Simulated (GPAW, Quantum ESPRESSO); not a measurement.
Consider TiSe2 (P-3m1).

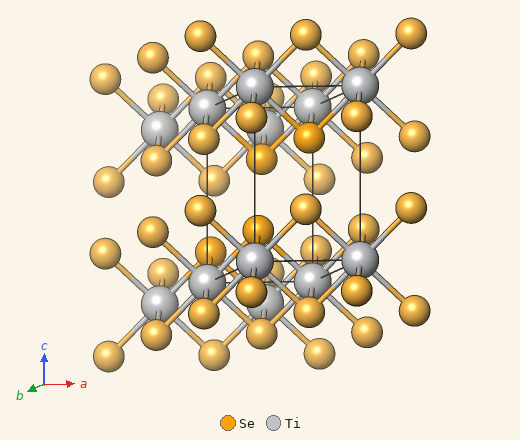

The structure (selenium orange, titanium light grey). 1×2×1 cells are drawn. Some periodic images of atoms are drawn too.

```
Se Ti
1.0
     3.53600    0.00000    0.00000
    -1.76800    3.06227    0.00000
     0.00000    0.00000    6.00400
Se Ti
2 1
Cartesian
  1.7680 1.0208 4.4718
  0.0000 2.0415 1.5322
  0.0000 0.0000 0.0000
```

Absorber: atom 3, with 6 Se at 2.55 Å (octahedral, site symmetry -3m). Method: GPAW, PBE, excited-electron core hole (neutral cell), 9-atom cell with 6.0 Å between holes, 5×6×6 k points, dipole transitions, Gaussian full width 0.9 eV up to 4 eV, rising linearly to 3.5 eV at 25 eV.

**Question.** Where do the maxima of the Ti L₃ edge fall?

Main maxima up to 30 eV above the zero (height): 0.4 eV (6.88), 2.3 eV (4.56) and 8.9 eV (0.60). At an L edge the dipole rule selects empty d (and weakly s) states on the absorber, and the strong line at the onset measures the empty part of its d band. 2p–3d multiplets, which reshape such L edges, aren't in a one-electron spectrum. The total-energy difference is 456.54 eV. Two terms are added: -1.50 eV, since the hole is spin-paired here and a spin-polarised one costs that much less in the free atom (computed apart); −2.13 eV, a third of the tabulated L₂–L₃ splitting, since the scalar-relativistic hole is their mean. The photon energy is then 452.91 eV. The tabulated edge of the element is 453.8 eV. The functional leaves an error of a few eV in such absolute values.

The Ti L₃ spectrum (energy from the lowest empty level; intensity scaled to a mean of 1 over the first 20 eV; polarised curves are means over the symmetry-equivalent atoms):

| E (eV) | isotropic | ε ⊥ c | ε ∥ c |
| --- | --- | --- | --- |
| -2.0 | 0.00 | 0.00 | 0.00 |
| -0.5 | 1.13 | 1.06 | 1.28 |
| 1.0 | 5.02 | 5.69 | 3.66 |
| 2.5 | 4.17 | 3.82 | 4.86 |
| 4.0 | 0.16 | 0.15 | 0.16 |
| 5.5 | 0.05 | 0.06 | 0.04 |
| 7.0 | 0.32 | 0.35 | 0.26 |
| 8.5 | 0.56 | 0.60 | 0.49 |
| 10.0 | 0.46 | 0.44 | 0.51 |
| 11.5 | 0.42 | 0.41 | 0.44 |
| 13.0 | 0.32 | 0.33 | 0.31 |
| 14.5 | 0.29 | 0.29 | 0.27 |
| 16.0 | 0.35 | 0.34 | 0.36 |
| 17.5 | 0.37 | 0.37 | 0.38 |
| 19.0 | 0.36 | 0.37 | 0.35 |
| 20.5 | 0.36 | 0.36 | 0.37 |
| 22.0 | 0.34 | 0.33 | 0.35 |
| 23.5 | 0.33 | 0.33 | 0.33 |
| 25.0 | 0.34 | 0.34 | 0.34 |
| 26.5 | 0.35 | 0.35 | 0.36 |
| 28.0 | 0.35 | 0.35 | 0.36 |
| 29.5 | 0.36 | 0.36 | 0.35 |
| 31.0 | 0.36 | 0.37 | 0.35 |

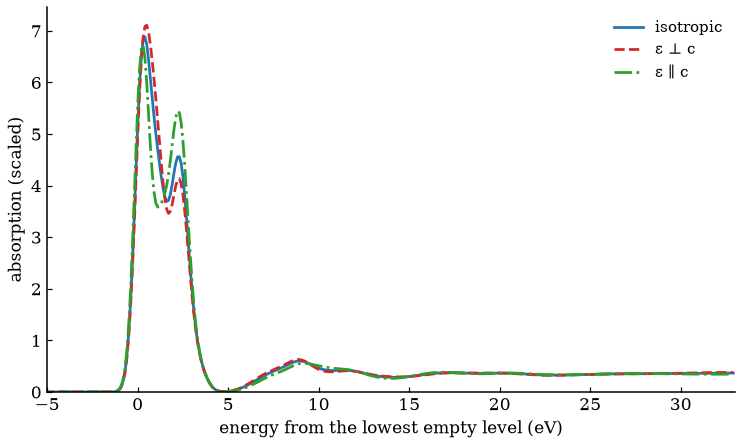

The Ti L₃ edge.

One-electron theory leaves out the 2p–3d multiplets that shape measured L edges of 3d elements, and the L₂ edge isn't added. The unit cell's mesh shows no gap over 0.35 eV. That is right for a metallic compound; for a small-gap or correlated insulator it would be the fault of the functional or of the assumed magnetic order, and the hole would be screened too well. The holes are only 6.0 Å apart, so the shape is probably not converged with cell size; no larger cell was run here. The structure is a published determination, not relaxed.

Run times and hardware (GPAW, PBE, TiSe2, cutoff 500 eV), all on 4 MPI ranks of Arm Neoverse V1, shared host:

| run | atoms | k-mesh | spectrum's k-mesh | empty bands | core hole | wall time |
| --- | --- | --- | --- | --- | --- | --- |
| SCF | 3 | 8×8×4 | – | – | – | 9.3 s |
| core-level spectrum | 9 | 4×5×5 | 5×6×6 | 134 | XCH | 4.4 min |

[Banner, clock and machine lines of the logs are left out without a mark of their own.]

[Logs are printed without paths, hosts, clocks, repeated set-up lines and the standing remarks that a program may print on its own settings, such as how far it seeks lower states.]

[Hosts, paths, dates, database ids (printed as entryN), source tags and the programs' standing remarks are cut or masked in the printed files.]

[Lists of maxima count a maximum above −3 eV only where it reaches 4 % of the highest in the window and stands out from its surroundings by 2 % of it (1.5 % where it reaches 55 %); shoulders and weaker maxima are passed over, and of the rest the first, up to two pre-edge ones and the few strongest are named.]

[This study's Quantum ESPRESSO runs used version 7.5.]
